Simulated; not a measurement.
# Sensitivity of the G0W0 gap of ZrTiO4 (P2_12_12)

A base run on ZrTiO4 (P2_12_12), then changed inputs.

Method: G0W0 on LDA, plane waves, PAW; PAW set soft_1.

### Step 1. The starting structure

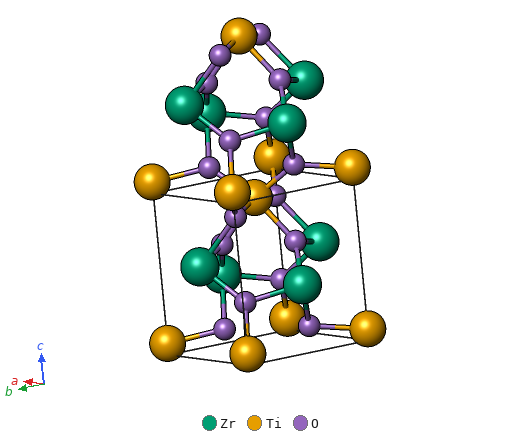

The starting structure, seen from a free direction (zirconium teal, titanium orange, oxygen purple). 1×1×2 cells are drawn. Some periodic images of atoms are drawn too.

The cell and positions are those that the Materials Project relaxed with its own functionals (PBE, PBE+U or r2SCAN), kept fixed.

### Step 2. The base run: 2×2×2 mesh, 310 empty bands, screening to 100 eV, PAW set soft_1 files

G0W0 replaces the xc potential by the self-energy, built once from these orbitals. Only a window of levels is corrected, while the sums run over the empty bands that the input names. This step takes PAW set soft_1 files.

Contents of input.yaml:

```yaml
crystal:
  lattice:
    - [4.74274337, 0.0, 0.0]
    - [0.0, 5.10380047, 0.0]
    - [0.0, 0.0, 5.65073233]
  atoms:
    - { symbol: Zr, position: [0.0, 0.5, 0.42203222] }
    - { symbol: Zr, position: [0.5, 0.0, 0.57796778] }
    - { symbol: Ti, position: [0.0, 0.0, 0.07107427] }
    - { symbol: Ti, position: [0.5, 0.5, 0.92892573] }
    - { symbol: O, position: [0.73671485, 0.17688986, 0.87517424] }
    - { symbol: O, position: [0.76328515, 0.67688986, 0.12482576] }
    - { symbol: O, position: [0.23671485, 0.32311014, 0.12482576] }
    - { symbol: O, position: [0.26328515, 0.82311014, 0.87517424] }
    - { symbol: O, position: [0.28320287, 0.33981253, 0.64871139] }
    - { symbol: O, position: [0.21679713, 0.83981253, 0.35128861] }
    - { symbol: O, position: [0.78320287, 0.16018747, 0.35128861] }
    - { symbol: O, position: [0.71679713, 0.66018747, 0.64871139] }
kpoints:
  mp_grid: { grid: [2, 2, 2] }
hamiltonian:
  xc: lda
  pseudopotentials: { kind: paw, paw: { folder: soft_1 }, xc_functional: pbe }
scf:
  occupations: { method: fixed }
gw:
  n_empty_bands: 310
  ecut_chi: 100
  qp_bands: [v4, c4]
  qp_kpoints: band_edges
  screening: { model: contour_deformation }
```

Started as:

```sh
$ dft run input.yaml --threads 2 --pin off --max-ram 92160MiB --backend cuda --events-out ev --progress --plain --runs-dir out --devices 1 --max-vram 13GiB
```

Numbers of over 12 decimals in the logs are rounded to 6 here.

Output:

```text
GPUs: using 1 of 1 available (devices: 1).
Engine: dft, x86_64-unknown-linux-gnu
Pseudopotentials: kind: paw
Pseudopotential: Zr, paw, valence charge 12, recommended cutoff 420 eV (normal), soft_1/Zr.paw
Pseudopotential: Ti, paw, valence charge 12, recommended cutoff 420 eV (normal), soft_1/Ti.paw
Pseudopotential: O, paw, valence charge 6, recommended cutoff 420 eV (normal), soft_1/O.paw
Functional definition: SPW92
  exchange = slater_x
  correlation = pw_c
device memory: the entry about to start is reckoned to put 1.7 GiB on a device that reports 59.1 GiB free (of which the cap on the GPU budget leaves the run 13.0 GiB)
GPU FFT provider: cuFFT
GPU libraries: cuBLAS 13.8.2, cuFFT 12.4.0, cuSOLVER 12.3.4
Crystal: 12 atoms, lattice volume = 136.782 Å³
Basis set: ecut = 420 eV, 2673 PW (Γ)
Bands: 60, of which v1, the nominal top of the filled ones, is band 48 counted from 1 (47 counted from 0)
Symmetry: 4 space group operations
Space group: P21212 (ITA 18), of the structure as read, at distance tolerance 5.2e-5 Å
k-points: 8
Non-local potential: Zr, projectors of the file, l = 0: 3, l = 1: 2, l = 2: 2, l = 3: 1
Non-local potential: Ti, projectors of the file, l = 0: 3, l = 1: 2, l = 2: 3, l = 3: 1
Non-local potential: O, projectors of the file, l = 0: 2, l = 1: 2, l = 2: 1
PAW form: soft (Blöchl's): semilocal exchange-correlation on the pseudo side does not see the compensation charge
PAW frozen core: Zr, regenerated for the run's functional, and the local potential with it (the file was generated under x = pbe(κ = 0.804, μ = 0.219515), c = pbe(β = 0.066725))
PAW frozen core: Ti, regenerated for the run's functional, and the local potential with it (the file was generated under x = pbe(κ = 0.804, μ = 0.219515), c = pbe(β = 0.066725))
PAW frozen core: O, regenerated for the run's functional, and the local potential with it (the file was generated under x = pbe(κ = 0.804, μ = 0.219515), c = pbe(β = 0.066725))
PAW one-centre angular grid: Zr, 590 points (default); XC on 64 Gauss nodes
PAW one-centre angular grid: Ti, 590 points (default); XC on 64 Gauss nodes
PAW one-centre angular grid: O, 110 points (default); XC on 64 Gauss nodes
Initial density: superposition of atomic densities (chi_scale 0.1, normalization cell, long waves kept (reshape's long-wave potential 0.06 eV rms))
Initial wavefunctions: pseudopotential atomic-orbital guess
GPU buffer pool allocated for 46080 grid points (all kernels)
GPU transforms: local potential and band sums: pruned to the plane-wave sphere, on 32×36×40
Functional: x = slater, c = lda
SCF iter   1: F=—  HF=-17517.770830 eV  |F-HF|=—  |Δ(HF+E_count)|=         —  Δρ=5.67e-2  dr2=4.55e0  ethr=3.10e-3  ⟨swp⟩=3.4  Hψ=1424  notcnv=0  defer=38
[...]
NSCF: frozen V_eff on 8 k-points
[...]
device memory: the entry about to start is reckoned to put 3.0 GiB on a device that reports 62.7 GiB free (of which the cap on the GPU budget leaves the run 13.0 GiB)
NSCF: frozen V_eff on 8 k-points
G₀W₀ screening: q 1/8
[... further progress lines ...]
SCF converged after 10 iterations
Free energy (F): -17516.866995 eV
Harris-Foulkes:  -17516.866995 eV  (|F-HF|=1.27e-9)
Internal energy: -17516.866995 eV  (E = F + TS)
E sigma→0 (E₀):  -17516.866995 eV
Fermi energy:    8.631895 eV
--- Per-component energies (eV) ---
  E_band       = -636.977451
  E_kinetic    = 2527.571745
  E_local      = -5804.372300  (includes V_loc(G=0)·N_el)
  E_nonlocal   = 707.974579
  E_hartree    = 2100.580963
  E_xc         = -1102.569337
  E_vxc        = -1381.682450  (∫ρ·V_xc dr)
  E_paw        = -8911.436146  (= ΣΔE_a)
  E_vpaw       = -887.637304  (= ΣTr[D̂ρ^β])
  E_aug_tail   = 0.006144  (compensation charges beyond the density's cutoff)
  E_ewald      = -7036.790716
  E_core_change = 2.168073  (= ΣΔE_core)
  E_smearing   = -0.000000  (= −TS)
  E_closure    = -0.000000  (closes the sum)
  Σ components = -17516.866995   (vs F -17516.866995, Δ=0.00e0)
--- Band table (eV; the first three rows and the last of 8) ---
  k-point 0: bands = [... 44 lower, 8.1738, 8.3120, 8.5797, 8.6319, 11.2934, 11.6139, 11.6778, 12.1843, ... 8 higher]
  k-point 1: bands = [... 44 lower, 7.7204, 7.7817, 8.4861, 8.5785, 11.3696, 11.8181, 11.9626, 12.1276, ... 8 higher]
  k-point 2: bands = [... 44 lower, 8.2187, 8.2187, 8.4812, 8.4812, 11.3928, 11.3928, 12.2346, 12.2346, ... 8 higher]
  k-point 7: bands = [... 44 lower, 7.8894, 7.8894, 7.9188, 7.9188, 11.7864, 11.7864, 11.8253, 11.8253, ... 8 higher]
--- G₀W₀: contour deformation, 6 samples at zero and on the imaginary axis and 1 off it, 8 q-points, 310 empty bands' worth ---
  eigenvalues of the whole cell's RPA ε∞ on this k-mesh (on a slab, of 1 + 4πα/V) = 5.8715, 6.4951, 6.7057; static W/v taken at q = 0 is 0.156349
  gw.qp_kpoints: band_edges: 8 of 8 stored k-points solved, in 1 pass; an edge of the gap read off the rows below is read off those points alone
    ik  band        ε_KS         Σx   Σc(E_QP)       V_xc       Z   E_QP_lin       E_QP  E_QP is
     0    45      8.1738   -25.8516     4.5376   -21.2349  0.7296     8.0946     8.0948  root
     0    46      8.3120   -25.6281     4.7964   -20.6759  0.7263     8.1557     8.1562  root
     0    47      8.5797   -25.8278     4.8993   -20.7612  0.7293     8.4120     8.4125  root
     0    48      8.6319   -25.7071     4.7103   -20.9337  0.7206     8.5687     8.5688  root
     0    49     11.2934   -13.2612    -7.2745   -22.2356  0.7181    13.0695    12.9933  root
     0    50     11.6139   -13.7267    -7.0810   -22.4512  0.7128    13.3350    13.2574  root
     0    51     11.6778   -13.5824    -6.7209   -21.9230  0.7230    13.3647    13.2974  root
     0    52     12.1843   -14.4348    -7.1760   -23.2319  0.6991    13.8982    13.8055  root
[...]
7    49     11.7864   -13.7080    -7.1889   -22.5345  0.7099    13.5061    13.4239  root
     7    50     11.7864   -13.7080    -7.1889   -22.5345  0.7099    13.5061    13.4239  root
     7    51     11.8253   -13.6414    -6.9511   -22.2203  0.7155    13.5286    13.4531  root
     7    52     11.8253   -13.6414    -6.9511   -22.2203  0.7155    13.5286    13.4531  root
```

Elapsed: 16 s, on 1 × NVIDIA H100 80GB HBM3 (shared by 6 runs) with 2 threads of AMD EPYC 7R13 (Zen 3), shared host; peak memory 1.4 GiB.

The column dr2 measures how far the density is from self-consistency, as an energy; F and HF (Harris–Foulkes) agree once it is small.

This step gave:

| Property | Result |
| --- | --- |
| bands summed | 358 |
| RPA ε∞ on this mesh (eigenvalues) | 5.871, 6.495, 6.706 |
| plane waves in the screening matrix | 303 |
| q-points in the mesh | 8 |
| G0W0 gap on the mesh | 4.425 eV |
| k of the valence top | 0, 0, 0 |
| k of the conduction bottom | 0, 0, 0 |
| starting gap on the mesh | 2.662 eV |
| Z at the valence top | 0.7206 |
| Z at the conduction bottom | 0.7181 |
| least direct G0W0 gap on the computed points | 4.425 eV |

The gap on the mesh goes from 2.66 eV to 4.42 eV, a correction of +1.76 eV. Between the two edge states, bare exchange in place of the xc potential would open the gap by 13.75 eV, and correlation takes back 11.98 eV.

### Step 3. Variant: potentials

Other atomic data (norm-conserving) test the pseudisation: the cutoff goes from 420 to 1142.88 eV, with the same valence electrons.

This step: G0W0 on LDA, plane waves, norm-conserving pseudopotentials.

Changes to input.yaml since step 2:

```diff
@@ -22,3 +22,3 @@
   xc: lda
-  pseudopotentials: { kind: paw, paw: { folder: soft_1 }, xc_functional: pbe }
+  pseudopotentials: { kind: nc }
 scf:
```

Output:

```text
GPUs: using 1 of 1 available (devices: 1).
[...]
GPU FFT provider: cuFFT
GPU libraries: cuBLAS 13.8.2, cuFFT 12.4.0, cuSOLVER 12.3.4
Crystal: 12 atoms, lattice volume = 136.782 Å³
Basis set: ecut = 1142.878222 eV, 12005 PW (Γ)
Bands: 60, of which v1, the nominal top of the filled ones, is band 48 counted from 1 (47 counted from 0)
Symmetry: 4 space group operations
[...]
k-points: 8
[...]
GPU buffer pool allocated for 207360 grid points (all kernels)
[...]
SCF iter   1: F=—  HF=-9605.451641 eV  |F-HF|=—  |Δ(HF+E_count)|=         —  Δρ=6.29e-2  dr2=5.43e0  ethr=3.10e-3  ⟨swp⟩=5.0  Hψ=1575  notcnv=0  defer=73
[...]
SCF iter  10: F=-9603.773970 eV  HF=-9603.773970 eV  |F-HF|=3.82e-11  |Δ(HF+E_count)|=   3.34e-8  Δρ=1.61e-6  dr2=2.03e-9  ethr=1.04e-10  ⟨swp⟩=13.1  Hψ=1724  notcnv=0
SCF 1 converged in 10 iterations: F = -9603.773970 eV  dr2 = 2.03e-9
[...]
0    45      8.2696   -25.9587     4.5594   -21.3067  0.7301     8.1769     8.1771  root
     0    46      8.4147   -25.6464     4.7941   -20.6848  0.7262     8.2468     8.2473  root
     0    47      8.6832   -25.8919     4.9012   -20.8102  0.7295     8.5021     8.5027  root
     0    48      8.7323   -25.7636     4.7231   -20.9624  0.7209     8.6541     8.6542  root
     0    49     11.4247   -13.2038    -7.2509   -22.1747  0.7193    13.2223    13.1447  root
     0    50     11.7389   -13.6718    -7.0608   -22.3964  0.7141    13.4818    13.4028  root
     0    51     11.8040   -13.5215    -6.6990   -21.8597  0.7243    13.5115    13.4431  root
     0    52     12.3129   -14.3938    -7.1567   -23.1903  0.7002    14.0468    13.9528  root
[...]
7    49     11.9135   -13.6580    -7.1608   -22.4758  0.7112    13.6539    13.5704  root
     7    50     11.9135   -13.6580    -7.1608   -22.4758  0.7112    13.6539    13.5704  root
     7    51     11.9535   -13.5919    -6.9292   -22.1679  0.7167    13.6769    13.6003  root
     7    52     11.9535   -13.5919    -6.9292   -22.1679  0.7167    13.6769    13.6003  root
[key lines of the parts left out:]
SCF converged after 10 iterations
Free energy (F): -9603.773970 eV
Fermi energy:    8.732258 eV
```

Wall time 18 s (1 × NVIDIA H100 80GB HBM3 (shared by 6 runs) with 2 threads); peak memory 1.9 GiB.

The G0W0 gap on the mesh is 4.490 eV.

Against the base:

```csv
setting,base,variant
files,PAW set soft_1,norm-conserving
```

```csv
quantity,variant,base
starting gap on the mesh,2.692,2.662
G0W0 gap on the mesh,4.490,4.425
least direct G0W0 gap on the computed points,4.490,4.425
Z at the valence top,0.721,0.721
Z at the conduction bottom,0.719,0.718
```

### Step 4. Variant: potentials

This step: G0W0 on LDA, plane waves, PAW.

Changes to input.yaml since step 3:

```diff
@@ -22,3 +22,3 @@
   xc: lda
-  pseudopotentials: { kind: nc }
+  pseudopotentials: { kind: paw, source: dft }
 scf:
```

Output:

```text
GPUs: using 1 of 1 available (devices: 1).
[...]
GPU FFT provider: cuFFT
GPU libraries: cuBLAS 13.8.2, cuFFT 12.4.0, cuSOLVER 12.3.4
Crystal: 12 atoms, lattice volume = 136.782 Å³
Basis set: ecut = 930 eV, 8803 PW (Γ)
Bands: 60, of which v1, the nominal top of the filled ones, is band 48 counted from 1 (47 counted from 0)
Symmetry: 4 space group operations
[...]
k-points: 8
[...]
GPU buffer pool allocated for 207360 grid points (all kernels)
[...]
SCF iter   1: F=—  HF=-17522.768398 eV  |F-HF|=—  |Δ(HF+E_count)|=         —  Δρ=9.47e-2  dr2=1.78e1  ethr=3.10e-3  ⟨swp⟩=3.8  Hψ=1403  notcnv=0  defer=58
[...]
SCF iter  10: F=-17518.278819 eV  HF=-17518.278819 eV  |F-HF|=4.47e-9  |Δ(HF+E_count)|=   4.67e-8  Δρ=3.69e-6  dr2=1.35e-8  ethr=1.04e-10  ⟨swp⟩=11.9  Hψ=1865  notcnv=0
SCF 1 converged in 10 iterations: F = -17518.278819 eV  dr2 = 1.35e-8
[...]
0    45      8.1499   -25.8629     4.5335   -21.2415  0.7297     8.0618     8.0620  root
     0    46      8.2914   -25.6111     4.7846   -20.6622  0.7262     8.1266     8.1271  root
     0    47      8.5586   -25.8258     4.8885   -20.7611  0.7293     8.3820     8.3825  root
     0    48      8.6097   -25.7026     4.7033   -20.9272  0.7206     8.5375     8.5376  root
     0    49     11.2722   -13.2378    -7.2674   -22.2001  0.7184    13.0427    12.9671  root
     0    50     11.5918   -13.7044    -7.0741   -22.4171  0.7131    13.3073    13.2304  root
     0    51     11.6556   -13.5585    -6.7149   -21.8879  0.7233    13.3367    13.2701  root
     0    52     12.1651   -14.4172    -7.1703   -23.2034  0.6993    13.8728    13.7810  root
[...]
7    49     11.7657   -13.6880    -7.1808   -22.5014  0.7102    13.4797    13.3983  root
     7    50     11.7657   -13.6880    -7.1808   -22.5014  0.7102    13.4797    13.3983  root
     7    51     11.8040   -13.6187    -6.9449   -22.1862  0.7157    13.5013    13.4265  root
     7    52     11.8040   -13.6187    -6.9449   -22.1862  0.7157    13.5013    13.4265  root
[key lines of the parts left out:]
SCF converged after 10 iterations
Free energy (F): -17518.278819 eV
Fermi energy:    8.609709 eV
```

The job ended after 22 s (1 × NVIDIA H100 80GB HBM3 (shared by 6 runs) with 2 threads; peak memory 1.8 GiB).

The G0W0 gap on the mesh is 4.429 eV.

Against the base:

```csv
setting,base,variant
files,PAW set soft_1,hard PAW
```

```csv
quantity,variant,base
starting gap on the mesh,2.663,2.662
G0W0 gap on the mesh,4.429,4.425
least direct G0W0 gap on the computed points,4.429,4.425
Z at the valence top,0.721,0.721
Z at the conduction bottom,0.718,0.718
```

### Step 5. Variant: frequency model

A plasmon pole stands in for the full frequency dependence of the screening; this run shows what that costs in accuracy.

This step: G0W0 on LDA, plane waves, PAW; PAW set soft_1.

Changes to input.yaml since step 4:

```diff
@@ -22,3 +22,3 @@
   xc: lda
-  pseudopotentials: { kind: paw, source: dft }
+  pseudopotentials: { kind: paw, paw: { folder: soft_1 }, xc_functional: pbe }
 scf:
@@ -30,2 +30,2 @@
   qp_kpoints: band_edges
-  screening: { model: contour_deformation }
+  screening: { model: godby_needs }
```

Output:

```text
GPUs: using 1 of 1 available (devices: 1).
[...]
GPU FFT provider: cuFFT
GPU libraries: cuBLAS 13.8.2, cuFFT 12.4.0, cuSOLVER 12.3.4
Crystal: 12 atoms, lattice volume = 136.782 Å³
Basis set: ecut = 420 eV, 2673 PW (Γ)
Bands: 60, of which v1, the nominal top of the filled ones, is band 48 counted from 1 (47 counted from 0)
Symmetry: 4 space group operations
[...]
k-points: 8
[...]
GPU buffer pool allocated for 46080 grid points (all kernels)
[...]
SCF iter   1: F=—  HF=-17517.770830 eV  |F-HF|=—  |Δ(HF+E_count)|=         —  Δρ=5.67e-2  dr2=4.55e0  ethr=3.10e-3  ⟨swp⟩=3.4  Hψ=1424  notcnv=0  defer=38
[...]
SCF iter  10: F=-17516.866995 eV  HF=-17516.866995 eV  |F-HF|=1.27e-9  |Δ(HF+E_count)|=   4.00e-9  Δρ=1.72e-6  dr2=3.25e-9  ethr=1.04e-10  ⟨swp⟩=10.5  Hψ=1559  notcnv=0
SCF 1 converged in 10 iterations: F = -17516.866995 eV  dr2 = 3.25e-9
[...]
0    47      8.5797   -25.8278     4.9406   -20.7612  0.7748     8.4537     8.4538  root
     0    48      8.6319   -25.7071     4.7643   -20.9337  0.7710     8.6227     8.6227  root
     0    49     11.2934   -13.2612    -7.1195   -22.2356  0.7760    13.1769    13.1484  root
     0    50     11.6139   -13.7267    -6.9004   -22.4512  0.7749    13.4738    13.4379  root
     0    51     11.6778   -13.5824    -6.5589   -21.9230  0.7805    13.4814    13.4594  root
     0    52     12.1843   -14.4348    -6.8717   -23.2319  0.7683    14.0952    14.1099  root
[...]
2    51     12.2346   -14.1735    -6.7786   -22.7997  0.7718    14.1149    14.0821  root ?
     2    52     12.2346   -14.1735    -6.7786   -22.7997  0.7718    14.1149    14.0821  root ?
[...]
7    49     11.7864   -13.7080    -6.9953   -22.5345  0.7739    13.6582    13.6176  root
     7    50     11.7864   -13.7080    -6.9953   -22.5345  0.7739    13.6582    13.6176  root
     7    51     11.8253   -13.6414    -6.7684   -22.2203  0.7766    13.6695    13.6359  root
     7    52     11.8253   -13.6414    -6.7684   -22.2203  0.7766    13.6695    13.6359  root
[key lines of the parts left out:]
SCF converged after 10 iterations
Free energy (F): -17516.866995 eV
Fermi energy:    8.631895 eV
```

Run time: 15 s. Hardware: 1 × NVIDIA H100 80GB HBM3 (shared by 6 runs) with 2 threads; peak memory 1.4 GiB; 22 s of CPU time.

The G0W0 gap on the mesh is 4.526 eV.

Against the base:

```csv
setting,base,variant
frequency model,contour deformation,plasmon pole
```

```csv
quantity,variant,base
starting gap on the mesh,2.662,2.662
G0W0 gap on the mesh,4.526,4.425
least direct G0W0 gap on the computed points,4.526,4.425
Z at the valence top,0.771,0.721
Z at the conduction bottom,0.776,0.718
```

### Step 6. Summary of results

| Property | Result |
| --- | --- |
| base | 4.42 eV, 16 s |
| potentials | 4.49 eV, 18 s |
| potentials | 4.43 eV, 22 s |
| frequency model | 4.53 eV, 15 s |

**Reading.** Potentials: the gap moves by +0.07 eV (the plane-wave cutoff goes from 420 to 1142.88 eV). Potentials: the gap moves by +0.005 eV (the plane-wave cutoff goes from 420 to 930 eV). Frequency model: the gap moves by +0.10 eV. All runs here use a coarse mesh and modest cutoffs; they test settings and are not final values. The 2×2×2 mesh is coarse for this cell (its supercell is 9 Å along the shortest edge). The RPA ε∞ on it, from the LDA start, is 5.87, 6.50 and 6.71; such meshes misread the long-range screening, most where the gap is narrow. The many-body steps are scalar-relativistic: spin-orbit coupling is not in them.

[Paths, hosts, dates, memory and timing lines, banners, echoed tables and standing remarks are left out of the program output.]

[Logs are printed without paths, hosts, clocks, repeated set-up lines and the standing remarks that a program may print on its own settings, such as how far it seeks lower states.]

[Runs of the session that timed out or met a known fault of the program may be left out.]

[Cells called generated may have been cut or substituted from an entry of the Crystallography Open Database or the Materials Project.]

[Hosts, paths, dates, database ids (printed as entryN), source tags and the programs' standing remarks are cut or masked in the printed files.]
